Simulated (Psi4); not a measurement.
# CO2 (carbon dioxide): B3LYP/cc-pVTZ

What is the vertical ionisation energy of CO2 (carbon dioxide) at B3LYP/cc-pVTZ? 

Program for the calculation: Psi4 1.11.

**The experiment to reproduce.**

NIST CCCBDB quotes, for the gas: vertical ionisation energy 13.78 eV.

How close the calculation comes is told below.

## (1) The molecule

The species is CO2 (3 atoms), meant as a singlet with charge 0. As SMILES, `O=C=O`. The shape is that of a PBE0-D4/def2-TZVP optimisation.

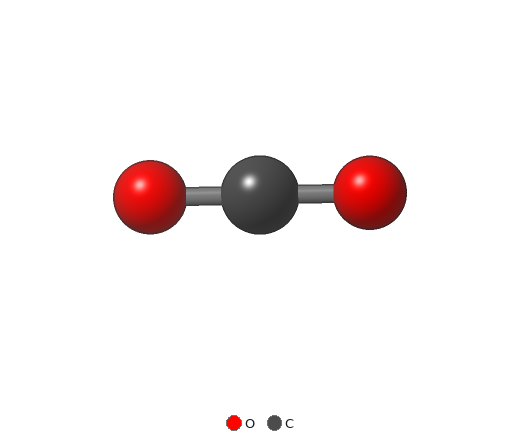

The structure, seen from a chosen angle (oxygen red, carbon dark grey).

## (2) The energy at B3LYP/cc-pVTZ

File job.json:

```json
{
  "schema_name": "qcschema_input",
  "schema_version": 1,
  "molecule": {
    "schema_name": "qcschema_molecule",
    "schema_version": 2,
    "symbols": ["O", "C", "O"],
    "geometry": [0.70226002, -2.06339196, 0.16673054, 0.00022677, 9.449e-05, 0.00013228, -0.70250569, 2.06329747, -0.16684392],
    "molecular_charge": 0,
    "molecular_multiplicity": 1,
    "fix_symmetry": "c1"
  },
  "driver": "energy",
  "model": {
    "method": "b3lyp",
    "basis": "cc-pVTZ"
  },
  "keywords": {
    "reference": "rks",
    "puream": true,
    "e_convergence": 1e-09,
    "d_convergence": 1e-08,
    "scf_type": "pk",
    "dft_radial_points": 99,
    "dft_spherical_points": 590,
    "scf_properties": ["MAYER_INDICES", "WIBERG_LOWDIN_INDICES", "DIPOLE"]
  }
}
```

On the command line:

```
psi4 --qcschema job.json -n 1 --memory 2200MB
```

stdout:

```text
[...]
  Running in c1 symmetry.
[...]
  Nuclear repulsion =   58.554711799711953
[...]
  Multiplicity = 1
[...]
  Nalpha       = 11
  Nbeta        = 11
[...]
    Number of basis functions: 90
[...]
   @RKS iter   1:  -188.51757818314636   -2.87573e-01   7.54044e-03 ADIIS/DIIS
[...]
   @RKS iter   9:  -188.66051638723175   -6.02540e-12   1.80118e-09 DIIS
[...]
    Orbital Energies [Eh]
    ---------------------
    Doubly Occupied:
       1A    -19.213038     2A    -19.213002     3A    -10.364873
       4A     -1.170422     5A     -1.130872     6A     -0.569412
       7A     -0.527884     8A     -0.525632     9A     -0.525632
      10A     -0.380273    11A     -0.380273
[...]
  @RKS Final Energy:  -188.66051638723175
   => Energetics <=
    Nuclear Repulsion Energy =             58.5547117997119528
    One-Electron Energy =                -373.3138553743602870
    Two-Electron Energy =                 144.3530991972467916
    DFT Exchange-Correlation Energy =     -18.2544720098302271
    Empirical Dispersion Energy =           0.0000000000000000
    VV10 Nonlocal Energy =                  0.0000000000000000
    Total Energy =                       -188.6605163872317519
[...]
 Multipole Moments:
 ------------------------------------------------------------------------------------
     Multipole            Electronic (a.u.)      Nuclear  (a.u.)        Total (a.u.)
 ------------------------------------------------------------------------------------
 L = 1.  Multiply by 2.5417464519 to convert [e a0] to [Debye]
 Dipole X            :          0.0002095           -0.0000006            0.0002089
 Dipole Y            :          0.0000888           -0.0000002            0.0000886
 Dipole Z            :         -0.0000000            0.0000000           -0.0000000
 Magnitude           :                                                    0.0002270
[...]
```

The result, in JSON:

```text
{
 "driver": "energy",
 "model": {
  "method": "b3lyp",
  "basis": "cc-pVTZ"
 },
 "success": true,
 "return_result": -188.66051638723175,
 "properties": {
  "calcinfo_nbasis": 90,
  "calcinfo_nmo": 90,
  "calcinfo_nalpha": 11,
  "calcinfo_nbeta": 11,
  "calcinfo_natom": 3,
  "nuclear_repulsion_energy": 58.55471179971195,
  "return_energy": -188.66051638723175,
  "scf_one_electron_energy": -373.3138553743603,
  "scf_two_electron_energy": 144.3530991972468,
  "scf_xc_energy": -18.254472009830227,
  "scf_dipole_moment": [0.0002089481053854647, 8.859844186914767e-05, -1.5320179439559232e-15],
  "scf_total_energy": -188.66051638723175,
  "scf_iterations": 9
 }
}
```

Wall time 15 s (1 thread of Intel Xeon at 2.50GHz (Skylake/Cascade Lake), shared host); peak memory 0.74 GiB.

## (3) The doublet cation: energy and gradient at UB3LYP/cc-pVTZ

File co2.in:

```
memory 2200 mb

molecule system {
  1 2
  O      0.371620    -1.091900     0.088230
  C      0.000120     0.000050     0.000070
  O     -0.371750     1.091850    -0.088290
  symmetry c1
  no_reorient
  no_com
}

set {
  basis                cc-pVTZ
  reference            uks
  puream               true
  e_convergence        1e-09
  d_convergence        1e-08
  scf_type             pk
  dft_radial_points    99
  dft_spherical_points 590
  maxiter              100
}

E, wfn = gradient("b3lyp", return_wfn=True)
oeprop(wfn, "WIBERG_LOWDIN_INDICES", "MULLIKEN_CHARGES", "QUADRUPOLE", title="B3LYP")
```

On the command line:

```
psi4 -n 1 co2.in co2.out
```

co2.out:

```text
[...]
  Running in c1 symmetry.
[...]
  Nuclear repulsion =   58.554711849314685
[...]
  Multiplicity = 2
[...]
  Nalpha       = 11
  Nbeta        = 10
[...]
    Number of basis functions: 90
[...]
   @UKS iter   1:  -188.11449043766291    1.15514e-01   3.74893e-03 ADIIS/DIIS
[...]
   @UKS iter  11:  -188.15407017688247   -8.35598e-12   4.67940e-09 DIIS
[...]
   @S^2 Observed:                7.769330237E-01
[...]
  @UKS Final Energy:  -188.15407017688247
   => Energetics <=
    Nuclear Repulsion Energy =             58.5547118493146854
    One-Electron Energy =                -364.8510690975747366
    Two-Electron Energy =                 136.0627487030627094
    DFT Exchange-Correlation Energy =     -17.9204616316851251
    Empirical Dispersion Energy =           0.0000000000000000
    VV10 Nonlocal Energy =                  0.0000000000000000
    Total Energy =                       -188.1540701768824704
[...]
  -Total Gradient:
     Atom            X                  Y                   Z
    ------   -----------------  -----------------  -----------------
       1       -0.010086412081     0.029598900451    -0.002397948361
       2        0.000016783295     0.000013323671     0.000009662985
       3        0.010069637626    -0.029612220708     0.002388290138
[...]
 Multipole Moments:
 ------------------------------------------------------------------------------------
     Multipole            Electronic (a.u.)      Nuclear  (a.u.)        Total (a.u.)
 ------------------------------------------------------------------------------------
 L = 1.  Multiply by 2.5417464519 to convert [e a0] to [Debye]
 Dipole X            :          0.0008085           -0.0006047            0.0002038
 Dipole Y            :          0.0002621           -0.0001890            0.0000731
 Dipole Z            :          0.0002321           -0.0001134            0.0001188
 Magnitude           :                                                    0.0002469
 L = 2.  Multiply by 1.3450342976 to convert [e a0^2] to [Debye ang]
 Quadrupole XX       :        -16.8612872            7.8934673           -8.9678198
 Quadrupole XY       :         22.9809654          -23.1881270           -0.2071616
[...]
  Mulliken Charges: (a.u.)
   Center  Symbol    Alpha    Beta     Spin     Total
       1     O     4.17648  3.58747  0.58901  0.23605
       2     C     2.64705  2.82504 -0.17799  0.52791
       3     O     4.17647  3.58749  0.58898  0.23605
   Total alpha = 11.00000, Total beta = 10.00000, Total charge =  1.00000
  Wiberg Bond Indices using Orthogonal Lowdin Orbitals:
  Total Bond Index:
  Irrep: 1 Size: 3 x 3
[...]
```

It took 40 s on 1 thread of Intel Xeon at 2.50GHz (Skylake/Cascade Lake), shared host; peak memory 0.74 GiB.

## (4) Outcome

At B3LYP/cc-pVTZ:

```
                                          quantity          value
                         singlet CO2: total energy  -188.66052 Eh
                        singlet CO2: dipole moment         0.00 D
                          singlet CO2: HOMO energy      -10.35 eV
                          singlet CO2: LUMO energy        0.81 eV
                        singlet CO2: HOMO–LUMO gap       11.15 eV
                      doublet cation: total energy  -188.15407 Eh
doublet cation: HOMO energy (highest over α and β)      -20.21 eV
 doublet cation: LUMO energy (lowest over α and β)      -17.22 eV
                              doublet cation: ⟨S²⟩          0.777
          doublet cation: largest force on an atom     1.613 eV/Å
vertical ionisation energy (to the doublet cation)      13.781 eV
```

**Reading.** Removing an electron at fixed nuclei costs 13.78 eV (1330 kJ/mol). The negative HOMO energy of the first species, 10.35 eV, lies 3.43 eV below that difference. The measured vertical value is 13.78 eV (NIST CCCBDB): this level is within 0.01 eV.
